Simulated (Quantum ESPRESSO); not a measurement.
# ZrO2 (Cubic zirconia): the LO frequency by hand

Aim: work out the LO frequency and the static dielectric constant of ZrO2 (Cubic zirconia) from one linear-response run, then check them.

Main program and level: Quantum ESPRESSO 7.5; DFT LDA, scalar-relativistic, plane waves, GBRV ultrasoft pseudopotentials.

The database entry behind the starting cell differs from later determinations by our own check (about 0.5 % short), so it need not match the best structure at ambient conditions.

### Step 1. The relaxed structure

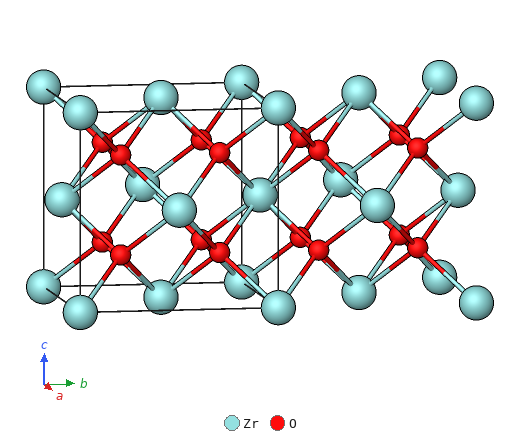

Start, viewed slightly off an axis; zirconium light teal, oxygen red. 1×2×1 cells are drawn. This picture shows the conventional cell, with its axes. Some periodic images of atoms are drawn too.

As a file:

```xyz
3
Lattice="-2.5145 0.0000 2.5145 0.0000 2.5145 2.5145 -2.5145 2.5145 0.0000" Properties=species:S:1:pos:R:3 pbc="T T T"
Zr    0.0000    0.0000    0.0000
O    -3.7718    3.7718    3.7718
O    -1.2573    1.2573    1.2573
```

This is the cell after its relaxation at this level of theory, not the database cell from which that began.

### Step 2. What the response run gave

A linear-response run on the relaxed cell, with the response to an electric field; only its zone-centre results are used. Cutoff 55 Ry, k mesh 8×8×8.

Output:

```text
[banners, grids, parts of the stress and lines that vanish by symmetry left out]
Program PHONON v.7.5
     Reading xml data from directory:

[...]
Exchange-correlation= PZ
                           (   1   1   0   0   0   0   0)
[...]
kinetic-energy cut-off    =      55.0000  Ry
     charge density cut-off    =     440.0000  Ry
     convergence threshold     =      1.0E-18
[...]
Exchange-correlation= PZ
                           (   1   1   0   0   0   0   0)
[...]
q = (   0.0000000   0.0000000   0.0000000 )
     49 Sym.Ops. (with q -> -q+G )
     G cutoff =  503.3018  (  33487 G-vectors)     FFT grid: ( 45, 45, 45)
     G cutoff =  251.6509  (  11791 G-vectors)  smooth grid: ( 32, 32, 32)
     number of k points=    29
[...]
Mode symmetry, O_h (m-3m)  point group:
[...]
Dielectric constant
[...]
End of electric fields calculation
          Dielectric constant in cartesian axis
          (       5.803493641      -0.000000000       0.000000000 )
          (       0.000000000       5.803493641       0.000000000 )
          (      -0.000000000      -0.000000000       5.803493641 )
          Effective charges (d Force / dE) in cartesian axis without acoustic sum rule applied (asr)
           atom    1  Zr    Mean Z*:        5.74332
      Ex  (        5.74332        0.00000       -0.00000 )
      Ey  (        0.00000        5.74332        0.00000 )
      Ez  (        0.00000       -0.00000        5.74332 )
           atom    2  O     Mean Z*:       -2.87093
      Ex  (       -2.87093        0.00000        0.00000 )
      Ey  (        0.00000       -2.87093       -0.00000 )
      Ez  (       -0.00000       -0.00000       -2.87093 )
           atom    3  O     Mean Z*:       -2.87093
      Ex  (       -2.87093        0.00000        0.00000 )
      Ey  (        0.00000       -2.87093       -0.00000 )
      Ez  (        0.00000       -0.00000       -2.87093 )
          Effective charges Sum: Mean:        0.00147
[...]
Effective charges (d Force / dE) in cartesian axis with asr applied:
           atom    1  Zr    Mean Z*:        5.74283
[...]
atom    2  O     Mean Z*:       -2.87142
[...]
atom    3  O     Mean Z*:       -2.87142
[...]
Representation #   1 modes #   1   2   3
[...]
End of self-consistent calculation
     Convergence has been achieved
     Representation #   2 modes #   4   5   6
[...]
End of self-consistent calculation
     Convergence has been achieved
     Representation #   3 modes #   7   8   9
[...]
End of self-consistent calculation
     Convergence has been achieved
[...]
Dielectric constant in cartesian axis
          (       5.803493641      -0.000000000       0.000000000 )
          (       0.000000000       5.803493641       0.000000000 )
          (      -0.000000000      -0.000000000       5.803493641 )
          Effective charges (d Force / dE) in cartesian axis without acoustic sum rule applied (asr)
           atom    1  Zr    Mean Z*:        5.74332
      Ex  (        5.74332        0.00000       -0.00000 )
      Ey  (        0.00000        5.74332        0.00000 )
      Ez  (        0.00000       -0.00000        5.74332 )
           atom    2  O     Mean Z*:       -2.87093
      Ex  (       -2.87093        0.00000        0.00000 )
      Ey  (        0.00000       -2.87093       -0.00000 )
      Ez  (       -0.00000       -0.00000       -2.87093 )
           atom    3  O     Mean Z*:       -2.87093
      Ex  (       -2.87093        0.00000        0.00000 )
      Ey  (        0.00000       -2.87093       -0.00000 )
      Ez  (        0.00000       -0.00000       -2.87093 )
          Effective charges Sum: Mean:        0.00147
[...]
Effective charges (d Force / dE) in cartesian axis with asr applied:
           atom    1  Zr    Mean Z*:        5.74283
[...]
atom    2  O     Mean Z*:       -2.87142
[...]
atom    3  O     Mean Z*:       -2.87142
[...]
q = (    0.000000000   0.000000000   0.000000000 )
[...]
freq (    1) =      -0.266560 [THz] =      -8.891500 [cm-1]
     freq (    2) =      -0.266560 [THz] =      -8.891500 [cm-1]
     freq (    3) =      -0.266560 [THz] =      -8.891500 [cm-1]
     freq (    4) =       7.915501 [THz] =     264.032708 [cm-1]
     freq (    5) =       7.915501 [THz] =     264.032708 [cm-1]
     freq (    6) =       7.915501 [THz] =     264.032708 [cm-1]
     freq (    7) =      17.442011 [THz] =     581.802872 [cm-1]
     freq (    8) =      17.442011 [THz] =     581.802872 [cm-1]
     freq (    9) =      17.442011 [THz] =     581.802872 [cm-1]
[...]
Mode symmetry, O_h (m-3m)  point group:
     freq (   1-   3) =         -8.9  [cm-1]   --> T_1u G_15  G_4- I
     freq (   4-   6) =        264.0  [cm-1]   --> T_1u G_15  G_4- I
     freq (   7-   9) =        581.8  [cm-1]   --> T_2g G_25' G_5+ R

   JOB DONE.
```

```csv
quantity,value
cell volume Ω (Å³),31.797
mass of Zr (u),91.224
mass of O (u),15.999
"Born charge of Zr, raw (e)",5.743
"Born charge of O, raw (e)",-2.871
ε∞,5.803
ω(TO) after the sum rule (cm⁻¹),264.3
```

### Step 3. The calculation

The charges must sum to zero over the cell; taking off their mean, 0.001 e, leaves Z* = 5.743 e on Zr. In the polar mode Zr moves against the two O, so the reduced mass is μ = 91.22 × 32.00 / 123.22 = 23.689 u.

A longitudinal wave builds up a field that adds to the restoring force: ω(LO)² = ω(TO)² + 4π Z*² / (μ Ω ε∞), in Hartree atomic units. With μ = 43182 electron masses and Ω = 214.58 bohr³ the second term is 7.7068e-06 Ha², or 371231 cm⁻² (1 Ha = 219474.6 cm⁻¹).

So ω(LO) = √(69854 + 371231) = 664.1 cm⁻¹, and by the Lyddane-Sachs-Teller relation ε₀ = ε∞ (ω(LO)/ω(TO))² = 36.65.

### Step 4. Check against the program

The analysis program adds the same non-analytic term to the full matrix, here for q along (1 0 0).

Output:

```text
[banners, grids, parts of the stress and lines that vanish by symmetry left out]
[banner, memory and clock lines left out]
Program DYNMAT v.7.5

     Reading Dynamical Matrix from file g.dyn
     ...Force constants read
     ...epsilon and Z* read

     Polarizability (A^3 units)
     multiply by 0.384443 for Clausius-Mossotti correction
        12.154554    0.000000   -0.000000
        -0.000000   12.154554   -0.000000
         0.000000    0.000000   12.154554

     IR activities are in (D/A)^2/amu units

# mode   [cm-1]    [THz]      IR
    1     -0.00   -0.0000    0.0000
    2      0.00    0.0000    0.0000
[...]
8    581.96   17.4466    0.0000
    9    664.15   19.9106   32.1201

[end of the log left out, with the tail of the file of modes that dynmat.x writes under the same name]
```

ε₀ comes from the program's run without a direction of q.

```csv
quantity,by hand,program
ω(LO) (cm⁻¹),664.1,664.1
ε₀,36.65,36.64
```

### Step 5. Summary of results

```
TO mode                    : 264.3 cm⁻¹
LO mode                    : 664.1 cm⁻¹
static dielectric constant : 36.64
```

**Reading.** The LO mode of ZrO2 (Cubic zirconia) lies at 664 cm⁻¹, 400 cm⁻¹ above the TO mode; the formula meets the program within 0.1 cm⁻¹, as it must for a cubic crystal with one polar mode. ω(LO)² − ω(TO)² goes with Z*²/ε∞: an error of 5 % in ε∞ would move the LO mode by 13.4 cm⁻¹, and semilocal functionals tend to overestimate ε∞. These are harmonic values at zero temperature, at the volume of this functional, for the structure held cubic; stability elsewhere in the zone is no part of this calculation.

Measured cost of this study's runs, whether or not they are used above (LDA, ZrO2, 3 atoms, k-mesh 8×8×8, cutoff 55 Ry), on shared hosts:

| program | run | hardware | runs | wall time |
| --- | --- | --- | --- | --- |
| Quantum ESPRESSO's pw.x | SCF | 4 MPI ranks of AMD EPYC 7B13 (Zen 3) | 1 | 6.4 s |
| Quantum ESPRESSO's ph.x | phonons by linear response | 4 MPI ranks of AMD EPYC 7B13 (Zen 3) | 1 | 81 s |
| Quantum ESPRESSO's dynmat.x | zone-centre modes, IR and Raman | 1 thread of AMD EPYC 7B13 (Zen 3) | 2 | 0.6 to 0.61 s each |

Each time is that of one step. Some steps read the files of earlier runs, which need not all be listed here.

[Host names and launcher messages were left out of these logs when they were recorded.]

[Logs are printed without paths, hosts, clocks, repeated set-up lines and the standing remarks that a program may print on its own settings, such as how far it seeks lower states.]

[Hosts, paths, dates, database ids (printed as entryN), source tags and the programs' standing remarks are cut or masked in the printed files.]
